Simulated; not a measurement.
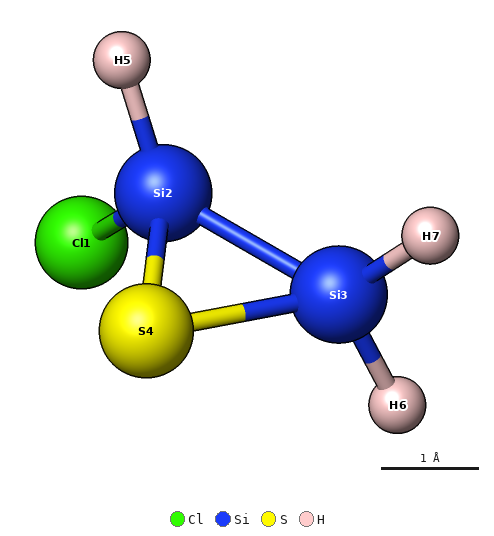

*The structure as given in the input (ball-and-stick view, seen at a tilt; atoms are numbered from 1 in the order of the input).*

Bond lengths as drawn: Cl–Si 2.05 Å, H–Si 1.48 Å, Si–Si 2.24 Å and S–Si 2.13 to 2.17 Å.

## Molecular dynamics, with input and output: Si₂H₃SCl (part 1 of 3)

Si₂H₃SCl, computed with RKS BLYP/6-31G*.

The geometry comes from this level: PBE0-D4/def2-TZVP. Figures and captions count atoms from 1; the log counts them from 0 in places.

The input
```yaml
crystal:
  periodic: [false, false, false]
  atoms:
    - {symbol: Cl, position_ang: [-2.567150, 0.858745, 0.246590]}
    - {symbol: Si, position_ang: [-0.763378, 0.414670, -0.612213]}
    - {symbol: Si, position_ang: [0.836138, -0.689417, 0.497023]}
    - {symbol: S, position_ang: [0.937222, 1.445724, 0.147560]}
    - {symbol: H, position_ang: [-0.938499, 0.458712, -2.077277]}
    - {symbol: H, position_ang: [0.655589, -1.075860, 1.915215]}
    - {symbol: H, position_ang: [1.901379, -1.480675, -0.162498]}
basis:
  gaussian: {orbitals: "6-31G*"}
hamiltonian: {xc: {name: BLYP}}
md: {timestep: 2 fs, n_steps: 50, ensemble: nve, temperature: 1000, initial_velocities: maxwell_boltzmann, seed: 84}
```

Machine: 2 threads of Arm Neoverse N1, 23 GiB of memory available, shared host.

Launch command:
```bash
dft run in.yaml --threads 2 --pin off --events-out ev --progress --plain --max-ram 4352MiB
```

What the program printed
```
Functional definition: BLYP
  name "BLYP"
  cite "Becke, Phys. Rev. A 38, 3098 (1988) doi:10.1103/PhysRevA.38.3098"
  cite "Lee, Yang & Parr, Phys. Rev. B 37, 785 (1988) doi:10.1103/PhysRevB.37.785"
  parameter beta = 0.0042
  parameter a = 0.04918
  parameter b = 0.132
  parameter c = 0.2533
  parameter d = 0.349
  exchange = b88_x(beta = beta)
  correlation = lyp_c(a = a, b = b, c = c, d = d)
977 factors; their error is unknown
mean field evaluation 1: about -39159.8845 eV, gradient 2.1e1 eV
mean field evaluation 2: about -39159.1852 eV, gradient 2.7e1 eV
mean field evaluation 4: about -39161.4434 eV, gradient 2.2e0 eV
mean field evaluation 8: about -39161.4603 eV, gradient 3.6e-2 eV
mean field evaluation 16: about -39161.3763 eV, gradient 3.4e-5 eV
mean field -39161.37630069 eV, -1439.1540345162 hartree, gradient 3.4e-5 eV, S^2 0.000000; 0 other end points of the search recorded, 0 dependent functions left out
the calculation of the forces begins
reference -39161.37665042 eV, -1439.1540473685 hartree; 32, 32 occupied and 50, 50 virtual orbitals, 977 factors
md step     0: t =     0.00 fs  T =  1000.0 K  F+E_penalty+E_count = -39161.37630069 eV  E_kin = 0.646300 eV  conserved = -39160.73000070 eV  (27 SCF iters)
these checks for a lower state are left out or cut short: starts, cluster_reference, orbital_swaps, neighbouring_geometries, increment
977 factors; their error is unknown
mean field -39161.28567335 eV, -1439.1507040227 hartree, gradient 8.4e-6 eV, S^2 0.000000; 0 other end points of the search recorded, 0 dependent functions left out
the calculation of the forces begins
reference -39161.28602421 eV, -1439.1507169167 hartree; 32, 32 occupied and 50, 50 virtual orbitals, 977 factors
md step     1: t =     2.00 fs  T =   883.9 K  F+E_penalty+E_count = -39161.28567335 eV  E_kin = 0.571295 eV  conserved = -39160.71437869 eV  (28 SCF iters)
[... from here on the SCF iterations and repeated set-up lines of each step are left out, up to the last step ...]
md step     2: t =     4.00 fs  T =   739.9 K  F+E_penalty+E_count = -39161.18392136 eV  E_kin = 0.478179 eV  conserved = -39160.70574223 eV  (29 SCF iters)
md step     3: t =     6.00 fs  T =   747.9 K  F+E_penalty+E_count = -39161.19931885 eV  E_kin = 0.483367 eV  conserved = -39160.71595187 eV  (28 SCF iters)
md step     4: t =     8.00 fs  T =   735.7 K  F+E_penalty+E_count = -39161.19450258 eV  E_kin = 0.475507 eV  conserved = -39160.71899605 eV  (28 SCF iters)
md step     5: t =    10.00 fs  T =   601.6 K  F+E_penalty+E_count = -39161.10523716 eV  E_kin = 0.388835 eV  conserved = -39160.71640186 eV  (28 SCF iters)
md step     6: t =    12.00 fs  T =   468.2 K  F+E_penalty+E_count = -39161.00314317 eV  E_kin = 0.302586 eV  conserved = -39160.70055684 eV  (29 SCF iters)
md step     7: t =    14.00 fs  T =   541.9 K  F+E_penalty+E_count = -39161.06985238 eV  E_kin = 0.350260 eV  conserved = -39160.71959211 eV  (29 SCF iters)
md step     8: t =    16.00 fs  T =   553.3 K  F+E_penalty+E_count = -39161.08002979 eV  E_kin = 0.357582 eV  conserved = -39160.72244731 eV  (29 SCF iters)
md step     9: t =    18.00 fs  T =   436.0 K  F+E_penalty+E_count = -39160.98606543 eV  E_kin = 0.281792 eV  conserved = -39160.70427308 eV  (29 SCF iters)
md step    10: t =    20.00 fs  T =   453.5 K  F+E_penalty+E_count = -39161.00611190 eV  E_kin = 0.293104 eV  conserved = -39160.71300829 eV  (29 SCF iters)
md step    11: t =    22.00 fs  T =   517.8 K  F+E_penalty+E_count = -39161.05105398 eV  E_kin = 0.334633 eV  conserved = -39160.71642141 eV  (29 SCF iters)
md step    12: t =    24.00 fs  T =   504.8 K  F+E_penalty+E_count = -39161.04371589 eV  E_kin = 0.326235 eV  conserved = -39160.71748137 eV  (29 SCF iters)
md step    13: t =    26.00 fs  T =   420.8 K  F+E_penalty+E_count = -39160.98066358 eV  E_kin = 0.271935 eV  conserved = -39160.70872864 eV  (28 SCF iters)
md step    14: t =    28.00 fs  T =   429.1 K  F+E_penalty+E_count = -39160.98625357 eV  E_kin = 0.277336 eV  conserved = -39160.70891712 eV  (29 SCF iters)
md step    15: t =    30.00 fs  T =   479.2 K  F+E_penalty+E_count = -39161.03602175 eV  E_kin = 0.309713 eV  conserved = -39160.72630897 eV  (29 SCF iters)
md step    16: t =    32.00 fs  T =   345.1 K  F+E_penalty+E_count = -39160.93305866 eV  E_kin = 0.223045 eV  conserved = -39160.71001386 eV  (29 SCF iters)
md step    17: t =    34.00 fs  T =   259.1 K  F+E_penalty+E_count = -39160.87362127 eV  E_kin = 0.167475 eV  conserved = -39160.70614640 eV  (29 SCF iters)
md step    18: t =    36.00 fs  T =   327.9 K  F+E_penalty+E_count = -39160.92707585 eV  E_kin = 0.211949 eV  conserved = -39160.71512703 eV  (28 SCF iters)
md step    19: t =    38.00 fs  T =   383.4 K  F+E_penalty+E_count = -39160.96489491 eV  E_kin = 0.247801 eV  conserved = -39160.71709391 eV  (29 SCF iters)
md step    20: t =    40.00 fs  T =   354.0 K  F+E_penalty+E_count = -39160.94379138 eV  E_kin = 0.228810 eV  conserved = -39160.71498119 eV  (29 SCF iters)
md step    21: t =    42.00 fs  T =   355.8 K  F+E_penalty+E_count = -39160.93090094 eV  E_kin = 0.229982 eV  conserved = -39160.70091918 eV  (29 SCF iters)
md step    22: t =    44.00 fs  T =   560.3 K  F+E_penalty+E_count = -39161.08329840 eV  E_kin = 0.362134 eV  conserved = -39160.72116445 eV  (28 SCF iters)
md step    23: t =    46.00 fs  T =   665.4 K  F+E_penalty+E_count = -39161.15451674 eV  E_kin = 0.430078 eV  conserved = -39160.72443880 eV  (30 SCF iters)
md step    24: t =    48.00 fs  T =   609.0 K  F+E_penalty+E_count = -39161.09768426 eV  E_kin = 0.393628 eV  conserved = -39160.70405661 eV  (30 SCF iters)
md step    25: t =    50.00 fs  T =   687.6 K  F+E_penalty+E_count = -39161.15879160 eV  E_kin = 0.444416 eV  conserved = -39160.71437554 eV  (28 SCF iters)
md step    26: t =    52.00 fs  T =   794.5 K  F+E_penalty+E_count = -39161.23238089 eV  E_kin = 0.513494 eV  conserved = -39160.71888671 eV  (27 SCF iters)
md step    27: t =    54.00 fs  T =   780.4 K  F+E_penalty+E_count = -39161.22317309 eV  E_kin = 0.504394 eV  conserved = -39160.71877880 eV  (28 SCF iters)
md step    28: t =    56.00 fs  T =   675.1 K  F+E_penalty+E_count = -39161.14460251 eV  E_kin = 0.436299 eV  conserved = -39160.70830354 eV  (29 SCF iters)
md step    29: t =    58.00 fs  T =   670.0 K  F+E_penalty+E_count = -39161.14287654 eV  E_kin = 0.433041 eV  conserved = -39160.70983513 eV  (28 SCF iters)
md step    30: t =    60.00 fs  T =   706.5 K  F+E_penalty+E_count = -39161.18282287 eV  E_kin = 0.456617 eV  conserved = -39160.72620623 eV  (28 SCF iters)
md step    31: t =    62.00 fs  T =   568.3 K  F+E_penalty+E_count = -39161.07605845 eV  E_kin = 0.367260 eV  conserved = -39160.70879798 eV  (29 SCF iters)
md step    32: t =    64.00 fs  T =   496.7 K  F+E_penalty+E_count = -39161.02864040 eV  E_kin = 0.320995 eV  conserved = -39160.70764576 eV  (28 SCF iters)
md step    33: t =    66.00 fs  T =   551.6 K  F+E_penalty+E_count = -39161.07451722 eV  E_kin = 0.356499 eV  conserved = -39160.71801814 eV  (29 SCF iters)
md step    34: t =    68.00 fs  T =   537.2 K  F+E_penalty+E_count = -39161.06526980 eV  E_kin = 0.347202 eV  conserved = -39160.71806821 eV  (30 SCF iters)
md step    35: t =    70.00 fs  T =   429.2 K  F+E_penalty+E_count = -39160.98947626 eV  E_kin = 0.277399 eV  conserved = -39160.71207704 eV  (27 SCF iters)
md step    36: t =    72.00 fs  T =   392.1 K  F+E_penalty+E_count = -39160.95642719 eV  E_kin = 0.253442 eV  conserved = -39160.70298525 eV  (29 SCF iters)
md step    37: t =    74.00 fs  T =   516.0 K  F+E_penalty+E_count = -39161.05676641 eV  E_kin = 0.333473 eV  conserved = -39160.72329388 eV  (29 SCF iters)
md step    38: t =    76.00 fs  T =   493.0 K  F+E_penalty+E_count = -39161.04043225 eV  E_kin = 0.318604 eV  conserved = -39160.72182842 eV  (27 SCF iters)
md step    39: t =    78.00 fs  T =   367.5 K  F+E_penalty+E_count = -39160.93808987 eV  E_kin = 0.237502 eV  conserved = -39160.70058831 eV  (30 SCF iters)
md step    40: t =    80.00 fs  T =   452.2 K  F+E_penalty+E_count = -39161.00724259 eV  E_kin = 0.292262 eV  conserved = -39160.71498080 eV  (30 SCF iters)
md step    41: t =    82.00 fs  T =   568.3 K  F+E_penalty+E_count = -39161.08716060 eV  E_kin = 0.367282 eV  conserved = -39160.71987834 eV  (30 SCF iters)
md step    42: t =    84.00 fs  T =   545.8 K  F+E_penalty+E_count = -39161.07021258 eV  E_kin = 0.352731 eV  conserved = -39160.71748168 eV  (30 SCF iters)
md step    43: t =    86.00 fs  T =   466.5 K  F+E_penalty+E_count = -39161.00656150 eV  E_kin = 0.301490 eV  conserved = -39160.70507143 eV  (29 SCF iters)
md step    44: t =    88.00 fs  T =   537.7 K  F+E_penalty+E_count = -39161.05999020 eV  E_kin = 0.347518 eV  conserved = -39160.71247258 eV  (30 SCF iters)
md step    45: t =    90.00 fs  T =   613.7 K  F+E_penalty+E_count = -39161.12440859 eV  E_kin = 0.396619 eV  conserved = -39160.72778980 eV  (30 SCF iters)
md step    46: t =    92.00 fs  T =   473.9 K  F+E_penalty+E_count = -39161.01371963 eV  E_kin = 0.306270 eV  conserved = -39160.70744963 eV  (30 SCF iters)
md step    47: t =    94.00 fs  T =   416.1 K  F+E_penalty+E_count = -39160.97538134 eV  E_kin = 0.268917 eV  conserved = -39160.70646415 eV  (30 SCF iters)
md step    48: t =    96.00 fs  T =   499.4 K  F+E_penalty+E_count = -39161.04187696 eV  E_kin = 0.322757 eV  conserved = -39160.71911962 eV  (30 SCF iters)
md step    49: t =    98.00 fs  T =   486.9 K  F+E_penalty+E_count = -39161.03312005 eV  E_kin = 0.314663 eV  conserved = -39160.71845696 eV  (30 SCF iters)
these checks for a lower state are left out or cut short: starts, cluster_reference, orbital_swaps, neighbouring_geometries, increment
977 factors; their error is unknown
mean field -39160.95159856 eV, -1439.1384270008 hartree, gradient 2.5e-5 eV, S^2 0.000000; 0 other end points of the search recorded, 0 dependent functions left out
the calculation of the forces begins
reference -39160.95195628 eV, -1439.1384401468 hartree; 32, 32 occupied and 50, 50 virtual orbitals, 977 factors
977 factors; their error is unknown
mean field evaluation 416: about -39160.9516 eV, gradient 2.2e-2 eV
mean field -39160.95159856 eV, -1439.1384270008 hartree, gradient 2.5e-5 eV, S^2 0.000000; 1 other end points of the search recorded, 0 dependent functions left out
the calculation of the forces begins
reference -39160.95195628 eV, -1439.1384401468 hartree; 32, 32 occupied and 50, 50 virtual orbitals, 977 factors
md step    50: t =   100.00 fs  T =   376.6 K  F+E_penalty+E_count = -39160.95159856 eV  E_kin = 0.243415 eV  conserved = -39160.70818321 eV  (27 SCF iters)
```

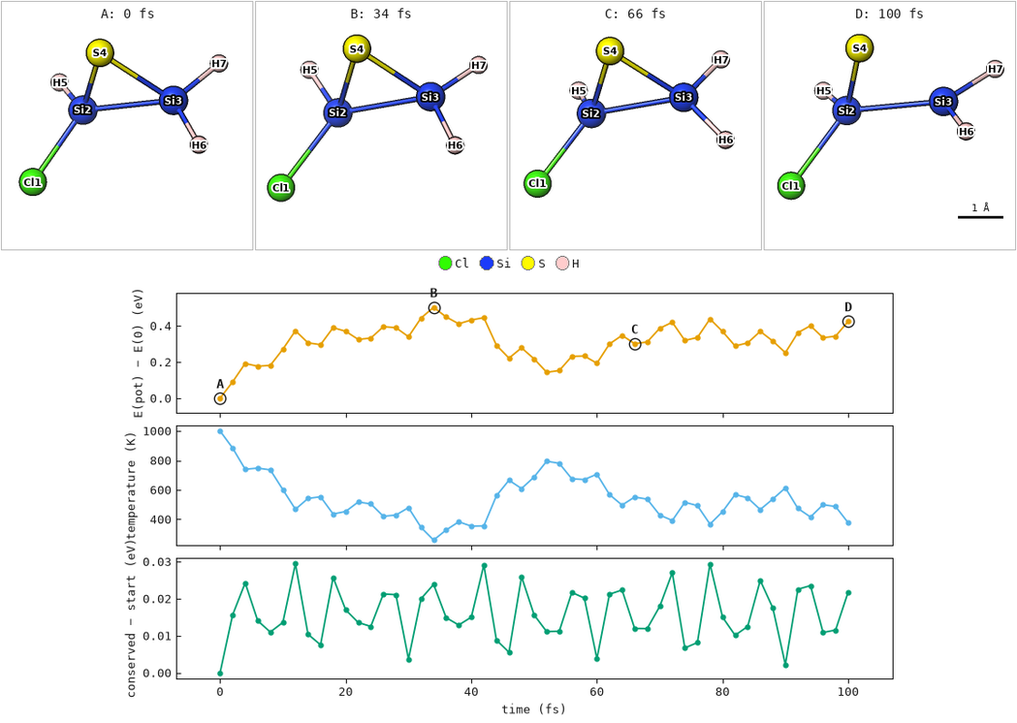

*Frames of the molecular dynamics (ball-and-stick, seen at a tilt) above the curves, on which the letters mark them.*

The trajectory kept here has 51 frames over 100 fs. The temperature starts at 1000 K, ranges from 259 to 1000 K and averages 542 K over the second half. The potential energy ends 0.425 eV above its first value. The conserved quantity stays within 0.029 eV. After an unweighted best fit of the last frame on the first, the root-mean-square displacement is 0.21 Å.

```
Total energy: -39160.95195628 eV, -1439.1384401468 hartree
Atom 0 at    -2.707410     0.872027     0.207747 Å, force     0.701279    -0.154617     0.103162 eV/Å
Atom 1 at    -0.726209     0.437572    -0.527836 Å, force    -0.447445     0.303080     0.406235 eV/Å
Atom 2 at     0.894882    -0.864417     0.491996 Å, force     0.583155     0.474032    -1.841923 eV/Å
Atom 3 at     1.001448     1.576241     0.119674 Å, force    -0.259970    -1.451588    -0.136850 eV/Å
Atom 4 at    -1.068882     0.371465    -1.966559 Å, force     0.318260    -0.112369    -0.258096 eV/Å
Atom 5 at     1.001120    -0.951569     1.918054 Å, force    -0.017239    -0.245497     1.130970 eV/Å
Atom 6 at     1.903918    -1.898238    -0.233947 Å, force    -0.878040     1.186959     0.596503 eV/Å
Dipole moment:     0.228297    -0.520969    -0.062028 e Å
```

Trajectory as extended XYZ (Å, eV, eV/Å), 51 frames, from step=0 to step=50
```
7
Properties=species:S:1:pos:R:3:forces:R:3 step=0 time_fs=0.0 energy=-39161.37630 temperature=1000.0
Cl   -2.5671    0.8587    0.2466   -0.8268   0.1701   0.3418
Si   -0.7634    0.4147   -0.6122    0.0108  -0.2683  -0.4985
Si    0.8361   -0.6894    0.4970    0.1184  -0.5995   0.1684
S     0.9372    1.4457    0.1476    0.5784   0.9222   0.0981
H    -0.9385    0.4587   -2.0773   -0.0283  -0.0003  -0.2337
H     0.6556   -1.0759    1.9152   -0.0146  -0.0853   0.2024
H     1.9014   -1.4807   -0.1625    0.1621  -0.1388  -0.0786
7
Properties=species:S:1:pos:R:3:forces:R:3 step=1 time_fs=2.0 energy=-39161.28567 temperature=883.9
Cl   -2.5808    0.8626    0.2481   -0.5653   0.1198   0.3006
Si   -0.7659    0.4076   -0.6185   -0.1726  -0.2185  -0.5804
Si    0.8491   -0.6809    0.4946   -1.2344  -0.4140   1.7974
S     0.9493    1.4413    0.1520    0.3858   1.0159   0.0075
H    -1.0139    0.4348   -2.0894    0.1608   0.0485   0.0201
H     0.5595   -1.1490    1.9593    0.3195   0.3112  -0.9562
H     1.8787   -1.4161   -0.1484    1.1062  -0.8628  -0.5889
7
Properties=species:S:1:pos:R:3:forces:R:3 step=2 time_fs=4.0 energy=-39161.18392 temperature=739.9
Cl   -2.5951    0.8665    0.2500   -0.3109   0.0696   0.2514
Si   -0.7686    0.4002   -0.6255   -0.3433  -0.1653  -0.6368
Si    0.8603   -0.6730    0.4947   -1.6196  -0.7123   2.1369
S     0.9618    1.4380    0.1564    0.1901   1.0957  -0.0693
H    -1.0831    0.4128   -2.1008    0.3477   0.0895   0.2520
H     0.4756   -1.2101    1.9669    0.5957   0.5441  -1.3801
H     1.8984   -1.3846   -0.1569    1.1404  -0.9214  -0.5540
```

Timing: the run behind this (7 atoms in its input) took 2.1 min of wall time on 2 threads of Arm Neoverse N1. The machine was shared, and the program was a development build.
